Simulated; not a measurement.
## Run report: Mg₂MnCr₃S₈, field-gradient calculation (part 1 of 2)

The run: field-gradient calculation of Mg₂MnCr₃S₈ (R-3m, 14 atoms in the cell). Method and program: DFT, PBE, plane-wave PAW, default files, scalar-relativistic, spin-polarised.

The structure derives from a Materials Project entry. It belongs to a series of runs on one base structure; here: antiparallel start moments. Figures and captions count atoms from 1; the log counts them from 0 in places.

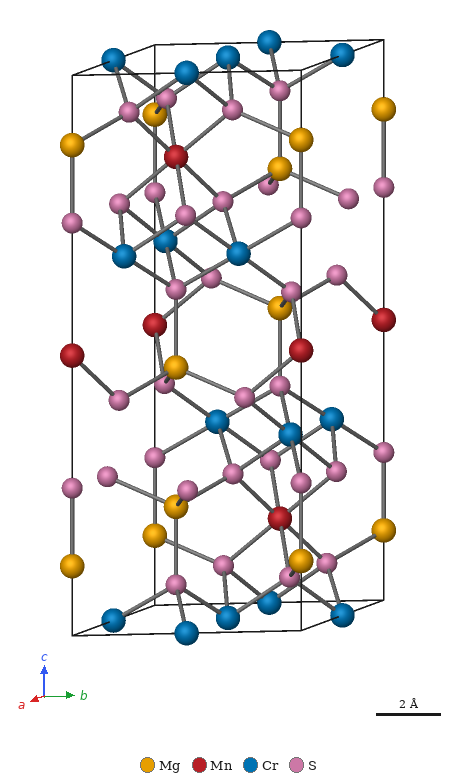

*The structure (ball-and-stick view of the cell 3 times as large as that of the calculation, set on its symmetry axes, seen slightly off an axis).*

Near neighbours in the crystal (not all of them lie inside the picture): Mg has 4 S at 2.44 to 2.46 Å; Mn has 6 S at 2.46 Å; Cr has 6 S at 2.42 to 2.43 Å; S has 3 Cr at 2.43 Å and 1 Mg at 2.46 Å; S has 2 Cr at 2.42 Å, 1 Mg at 2.44 Å and 1 Mn at 2.46 Å.

### The input
```yaml
crystal:
  lattice:
    - [3.6259909713, 2.0934668634, 5.9009377323]
    - [-3.6259909713, 2.0934668634, 5.9009377323]
    - [0.0, -4.1869337268, 5.9009377323]
  atoms:
    - { symbol: Mg, position: [0.87567366, 0.87567366, 0.87567366] }
    - { symbol: Mg, position: [0.12432634, 0.12432634, 0.12432634] }
    - { symbol: Mn, position: [0.5, 0.5, 0.5], spin: 4.0 }
    - { symbol: Cr, position: [0.5, 0.5, 0.0], spin: 3.0 }
    - { symbol: Cr, position: [0.0, 0.5, 0.5], spin: 3.0 }
    - { symbol: Cr, position: [0.5, 0.0, 0.5], spin: -3.0 }
    - { symbol: S, position: [0.73653498, 0.73653498, 0.73653498] }
    - { symbol: S, position: [0.26015507, 0.26015507, 0.7115362] }
    - { symbol: S, position: [0.26015507, 0.7115362, 0.26015507] }
    - { symbol: S, position: [0.7115362, 0.26015507, 0.26015507] }
    - { symbol: S, position: [0.73984493, 0.2884638, 0.73984493] }
    - { symbol: S, position: [0.2884638, 0.73984493, 0.73984493] }
    - { symbol: S, position: [0.26346502, 0.26346502, 0.26346502] }
    - { symbol: S, position: [0.73984493, 0.73984493, 0.2884638] }
magnetization:
  spin_polarized: true
kpoints:
  mp_grid: { grid: [6, 6, 6] }
scf:
  occupations: { method: fermi_dirac, width: 0.05 }
hamiltonian:
  xc: pbe
  pseudopotentials: { kind: paw }
output:
  forces: true
  stress: true
  populations: true
  efg:
    quadrupole_moments_barn: { Mg: 0.1994, Mn: 0.33, Cr: -0.15, S: -0.0694 }
    contact_densities: true
```

Launched with:
```bash
dft run input.yaml --threads 1 --pin off --max-ram 3072MiB --backend cpu --events-out ev --progress --plain --runs-dir out
```

### What the program printed
```
Engine: dft, aarch64-unknown-linux-gnu
Pseudopotentials: kind: paw
Pseudopotential: Mg, paw, valence charge 10, recommended cutoff 420 eV (normal), Mg.paw
Pseudopotential: Mn, paw, valence charge 15, recommended cutoff 420 eV (normal), Mn.paw
Pseudopotential: Cr, paw, valence charge 14, recommended cutoff 420 eV (normal), Cr.paw
Pseudopotential: S, paw, valence charge 6, recommended cutoff 420 eV (normal), S.paw
Functional definition: PBE
  parameter kappa = 0.804
  parameter beta = 0.06672455060314922
  exchange = pbe_x(kappa = kappa, mu = beta*pi^2/3)
  correlation = pbe_c(beta = beta)
Crystal: 14 atoms, lattice volume = 268.760 Å³
Basis set: ecut = 420 eV, 5209 PW (Γ), exchange–correlation on 100×100×100 points (8 copies of the dense FFT grid, shifted against one another)
Bands: 83, of which v1, the nominal top of the filled ones, is band 63 counted from 1 (62 counted from 0)
Symmetry: 4 space group operations
Space group: C2/m (ITA 12), of the structure as read, at distance tolerance 6.5e-5 Å
Magnetic group: BNS 12.58 (UNI 65), of the structure as read, at distance tolerance 6.5e-5 Å
k-points: 68 of 216
Non-local potential: Mg, projectors of the file, l = 0: 3, l = 1: 2, l = 2: 1
Non-local potential: Mn, projectors of the file, l = 0: 3, l = 1: 2, l = 2: 3, l = 3: 1
Non-local potential: Cr, projectors of the file, l = 0: 3, l = 1: 2, l = 2: 3, l = 3: 1
Non-local potential: S, projectors of the file, l = 0: 2, l = 1: 2, l = 2: 2
PAW form: soft (Blöchl's): semilocal exchange-correlation on the pseudo side does not see the compensation charge
PAW one-centre angular grid: Mg, 110 points (default); XC on 64 Gauss nodes
PAW one-centre angular grid: Mn, 590 points (default); XC on 64 Gauss nodes
PAW one-centre angular grid: Cr, 590 points (default); XC on 64 Gauss nodes
PAW one-centre angular grid: S, 110 points (default); XC on 64 Gauss nodes
Initial density: superposition of atomic densities (chi_scale 0.1, normalization cell, long waves kept (reshape's long-wave potential 0.02 eV rms))
Starting moments: Σ|m| = 13 μB on 4 of 14 sites
Initial wavefunctions: pseudopotential atomic-orbital guess
Functional: x = pbe(κ = 0.804, μ = 0.2195149727645171), c = pbe(β = 0.06672455060314922)
SCF iter   1: F=—  HF=-25108.655238 eV  |F-HF|=—  |Δ(HF+E_count)|=         —  Δρ=3.84e-2 (↑3.84e-2 ↓3.05e-2)  dr2=1.08e1  dr2_m=7.29e-1  M=6.993 μB ∫|m|=13.236 μB  β_m=0.30  ethr=3.10e-3  ⟨swp⟩=5.8  Hψ=41579  notcnv=0  defer=154
Mixer restart at iter 1: flushing history
preconditioner: auto → Kerker (q_TF=auto, 2.401 Å⁻¹)  [metal: Δε(μ)=0.005 eV  Ē_g=7.987 eV  σ=0.050 eV  W_gap=0.02  n_scr=58 (ndim 8)  ℏωp=19.9 eV  f_vac=0.000  D(μ)=2.81/eV (n_scr^D=14)]
spin=Collinear: Kerker preconditioning applied to the charge; magnetization (m = ρ↑ − ρ↓) channel mixes plain (no charge-response kernel on spin).
SCF iter   2: F=—  HF=-25108.748780 eV  |F-HF|=—  |Δ(HF+E_count)|=   9.35e-2  Δρ=2.13e-2 (↑2.13e-2 ↓2.11e-2)  dr2=3.38e0  dr2_m=4.85e-1  M=6.998 μB ∫|m|=13.518 μB  β_m=0.45  ethr=3.10e-3  ⟨swp⟩=2.5  Hψ=22610  notcnv=0  defer=1261
SCF iter   3: F=—  HF=-25108.591699 eV  |F-HF|=—  |Δ(HF+E_count)|=   1.57e-1  Δρ=9.76e-3 (↑9.41e-3 ↓9.76e-3)  dr2=1.01e0  dr2_m=9.35e-2  M=6.999 μB ∫|m|=13.634 μB  β_m=0.59  ethr=2.70e-3  ⟨swp⟩=2.3  Hψ=14729  notcnv=0  defer=1194
SCF iter   4: F=—  HF=-25108.456671 eV  |F-HF|=—  |Δ(HF+E_count)|=   1.35e-1  Δρ=3.76e-3 (↑3.76e-3 ↓2.48e-3)  dr2=1.50e-1  dr2_m=3.35e-3  M=7.000 μB ∫|m|=13.700 μB  β_m=0.79  ethr=8.04e-4  ⟨swp⟩=2.9  Hψ=18221  notcnv=0  defer=1199
SCF iter   5: F=—  HF=-25108.495528 eV  |F-HF|=—  |Δ(HF+E_count)|=   3.89e-2  Δρ=2.39e-3 (↑2.39e-3 ↓1.79e-3)  dr2=6.69e-2  dr2_m=3.35e-3  M=7.000 μB ∫|m|=13.738 μB  β_m=0.74  ethr=1.20e-4  ⟨swp⟩=2.3  Hψ=22422  notcnv=0  defer=1196
SCF iter   6: F=—  HF=-25108.491523 eV  |F-HF|=—  |Δ(HF+E_count)|=   4.00e-3  Δρ=9.25e-4 (↑8.31e-4 ↓9.25e-4)  dr2=1.29e-2  dr2_m=3.59e-4  M=7.000 μB ∫|m|=13.714 μB  β_m=0.85  ethr=5.35e-5  ⟨swp⟩=2.1  Hψ=19273  notcnv=0  defer=1196
SCF iter   7: F=—  HF=-25108.495472 eV  |F-HF|=—  |Δ(HF+E_count)|=   3.95e-3  Δρ=5.51e-4 (↑5.51e-4 ↓3.55e-4)  dr2=2.55e-3  dr2_m=5.97e-5  M=7.000 μB ∫|m|=13.720 μB  β_m=0.93  ethr=1.03e-5  ⟨swp⟩=2.0  Hψ=17054  notcnv=0  defer=1196
SCF iter   8: F=—  HF=-25108.496817 eV  |F-HF|=—  |Δ(HF+E_count)|=   1.35e-3  Δρ=1.96e-4 (↑1.90e-4 ↓1.96e-4)  dr2=4.35e-4  dr2_m=2.12e-5  M=7.000 μB ∫|m|=13.717 μB  β_m=0.96  ethr=2.04e-6  ⟨swp⟩=2.0  Hψ=20424  notcnv=0  defer=1196
SCF iter   9: F=—  HF=-25108.497023 eV  |F-HF|=—  |Δ(HF+E_count)|=   2.06e-4  Δρ=5.44e-5 (↑5.44e-5 ↓5.26e-5)  dr2=3.54e-5  dr2_m=1.92e-6  M=7.000 μB ∫|m|=13.718 μB  β_m=0.98  ethr=3.48e-7  ⟨swp⟩=2.3  Hψ=17747  notcnv=0  defer=1196
SCF iter  10: F=—  HF=-25108.496902 eV  |F-HF|=—  |Δ(HF+E_count)|=   1.21e-4  Δρ=3.38e-5 (↑3.38e-5 ↓3.07e-5)  dr2=1.41e-5  dr2_m=3.04e-7  M=7.000 μB ∫|m|=13.717 μB  β_m=0.99  ethr=2.83e-8  ⟨swp⟩=2.0  Hψ=17901  notcnv=0  defer=1196
SCF iter  11: F=—  HF=-25108.496909 eV  |F-HF|=—  |Δ(HF+E_count)|=   6.90e-6  Δρ=3.01e-5 (↑2.76e-5 ↓3.01e-5)  dr2=7.83e-6  dr2_m=4.47e-7  M=7.000 μB ∫|m|=13.717 μB  β_m=0.79  ethr=1.12e-8  ⟨swp⟩=2.0  Hψ=19296  notcnv=0  defer=1196
SCF iter  12: F=—  HF=-25108.496908 eV  |F-HF|=—  |Δ(HF+E_count)|=   6.60e-7  Δρ=7.40e-6 (↑7.09e-6 ↓7.40e-6)  dr2=1.30e-6  dr2_m=4.98e-9  M=7.000 μB ∫|m|=13.717 μB  β_m=0.90  ethr=6.27e-9  ⟨swp⟩=2.0  Hψ=18442  notcnv=0  defer=1196
SCF iter  13: F=—  HF=-25108.496909 eV  |F-HF|=—  |Δ(HF+E_count)|=   2.88e-7  Δρ=3.70e-6 (↑3.70e-6 ↓2.69e-6)  dr2=2.79e-7  dr2_m=5.21e-9  M=7.000 μB ∫|m|=13.717 μB  β_m=0.95  ethr=1.04e-9  ⟨swp⟩=2.0  Hψ=15303  notcnv=0  defer=1196
SCF iter  14: F=—  HF=-25108.496909 eV  |F-HF|=—  |Δ(HF+E_count)|=   5.65e-8  Δρ=3.38e-6 (↑3.38e-6 ↓2.21e-6)  dr2=1.10e-7  dr2_m=2.41e-9  M=7.000 μB ∫|m|=13.717 μB  β_m=0.97  ethr=2.23e-10  ⟨swp⟩=2.0  Hψ=15609  notcnv=0  defer=1196
SCF iter  15: F=—  HF=-25108.496909 eV  |F-HF|=—  |Δ(HF+E_count)|=   1.50e-8  Δρ=1.97e-6 (↑1.97e-6 ↓1.52e-6)  dr2=2.31e-8  dr2_m=1.77e-9  M=7.000 μB ∫|m|=13.717 μB  β_m=0.84  ethr=8.82e-11  ⟨swp⟩=2.0  Hψ=17822  notcnv=0  defer=1196
SCF iter  16: F=-25108.496909 eV  HF=-25108.496909 eV  |F-HF|=6.90e-9  |Δ(HF+E_count)|=   2.10e-9  Δρ=9.35e-7 (↑9.35e-7 ↓8.82e-7)  dr2=9.98e-9  dr2_m=1.10e-10  M=7.000 μB ∫|m|=13.717 μB  ethr=1.84e-11  ⟨swp⟩=9.0  Hψ=49962  notcnv=0
SCF 1 converged in 16 iterations: F = -25108.496909 eV  dr2 = 9.98e-9
  greatest PAW one-centre occupation: 1.002 electrons in one spin orbital (limit 2), on the Mn atom at site 2 (counted from 0), in its partial waves of l = 1
```

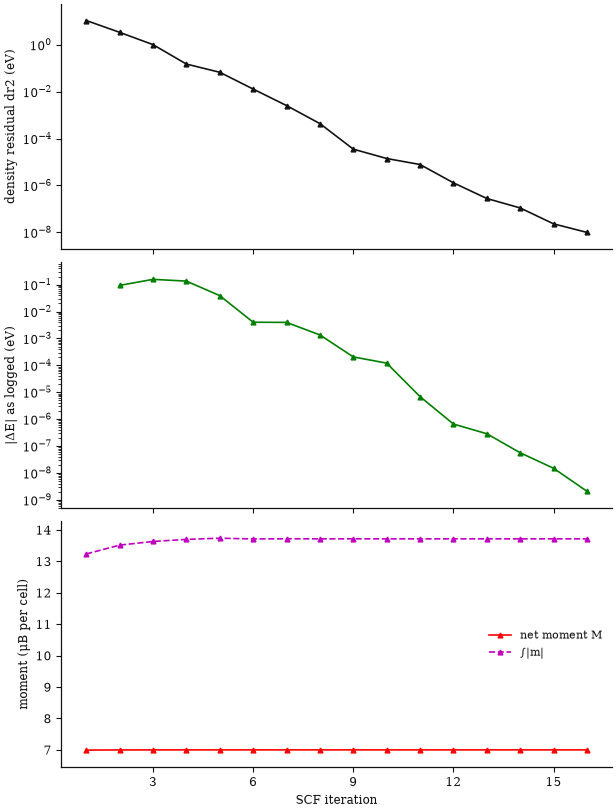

*Convergence of the self-consistent field: density residual dr2, size of the energy change and magnetic moment against the SCF iteration.*

The residual falls at every step. The net moment stays at 7.0 μB per cell.

```
WARN: an SCF from ferromagnetic starting moments (0.00, 0.00, 4.00, 3.00, 3.00, 3.00, 0.00, 0.00, 0.00, 0.00, 0.00, 0.00, 0.00, 0.00 Bohr magnetons, atom by atom) was not made, by what the run has read of turns of its moments that order reads lower: the deck asks for what bars it, or types moments that do (magnetization.spin_polarized, in the input reference, names some of the keys), or the run goes by scf.lower_state_search: light, the default, which as a rule tries one only behind a close that has lost an order of both signs, or on which an open d or half-filled 4f shell of a PAW file has lost a moment that was set nearer to Hund's than to what is left; or, under a Hubbard U, one that names an f shell that the input leaves bare beside given moments, or a larger moment for a shell of low spin that is given one. standard, with a start from the atoms, tries one behind each close (in a relaxation, ahead of its steps or at their end). To set out from that order, type those moments (crystal.atoms[].spin; where shells were raised to Hund's moment, beside crystal.symmetry.detect: false) under scf.lower_state_search: light. The bands of the close that named these starting moments, or of the one ahead of a search that led to it (under cold or Methfessel-Paxton smearing those of the Gaussian ahead of it) read a cost of -50.86 meV for the turn to them, carried on from a small turn (-50.86 by the pairs of d shells alone)
SCF converged after 16 iterations
Magnetization: 6.9998 μB (65.9999 up, 59.0001 down)
Absolute magnetization: 13.7160 μB (∫|ρ↑−ρ↓|, with the PAW one-centre terms)
Spin contamination: 3.1329 ħ² per cell (⟨S²⟩ above its minimum at these occupations)
Per-site moments (μB) at R_I (Å): [(0.00901735104182306, 1.0078795610912377), (0.00901735104182296, 1.0078795610912379), (3.6236079248099444, 1.016759357506311), (2.6651668956589045, 0.9993756053270518), (2.6651668956589054, 0.9993756053270518), (-2.5720514227579665, 0.9993756053314439), (-0.019368839602735537, 1.0030147875496391), (-0.0093239135812422, 0.9993756053270518), (-0.02945872838714299, 0.9993756053324526), (-0.009323913581242096, 0.9993756053270518), (-0.029458728387142787, 0.9993756053324531), (-0.009323913581242169, 0.9993756053270519), (-0.01936883960273532, 1.0030147875496396), (-0.009323913581242382, 0.9993756053270522)]
Free energy (F): -25108.496909 eV
Harris-Foulkes:  -25108.496909 eV  (|F-HF|=6.90e-9)
Internal energy: -25108.477746 eV  (E = F + TS)
E sigma→0 (E₀):  -25108.487328 eV
Entropy (-TS):   -0.019162 eV (-1.369 meV/atom)
Fermi energy:    7.854039 eV
--- Per-component energies (eV) ---
  E_band       = -1896.985808
  E_kinetic    = 2330.181649
  E_local      = -13587.105775  (includes V_loc(G=0)·N_el)
  E_nonlocal   = 907.527772
  E_hartree    = 5511.197956
  E_xc         = -1364.341331
  E_vxc        = -1449.643274  (∫ρ·V_xc dr)
  E_paw        = -10279.890126  (= ΣΔE_a)
  E_vpaw       = -1120.347644  (= ΣTr[D̂ρ^β])
  E_aug_tail   = 0.001163  (compensation charges beyond the density's cutoff)
  E_ewald      = -8626.049055
  E_smearing   = -0.019162  (= −TS)
  E_closure    = 0.000000  (closes the sum)
  Σ components = -25108.496909   (vs F -25108.496909, Δ=0.00e0)
--- Forces (eV/Å), atoms counted from 1 ---
  atom   1  Mg     0.00027555    -0.00015909    -0.00990523
  atom   2  Mg    -0.00027555     0.00015909     0.00990523
  atom   3  Mn     0.00000000     0.00000000     0.00000000
  atom   4  Cr     0.00000000     0.00000000    -0.00000000
  atom   5  Cr     0.00000000     0.00000000    -0.00000000
  atom   6  Cr     0.00000000     0.00000000     0.00000000
  atom   7  S      0.01877348    -0.01083887     0.14827043
  atom   8  S      0.00080236     0.04935810     0.06249256
  atom   9  S      0.01814661    -0.01047695    -0.01192176
  atom  10  S     -0.04234419    -0.02537392     0.06249256
  atom  11  S     -0.01814661     0.01047695     0.01192176
  atom  12  S      0.04234419     0.02537392    -0.06249256
  atom  13  S     -0.01877348     0.01083887    -0.14827043
  atom  14  S     -0.00080236    -0.04935810    -0.06249256
  max |Σ_I F_I| component: 2.78e-17 eV/Å
```

The run behind this (14 atoms in its input) took 15 min of wall time on one thread of Arm Neoverse N1, with a peak memory of 2.1 GiB. The host was shared with other jobs. The program was a development build.
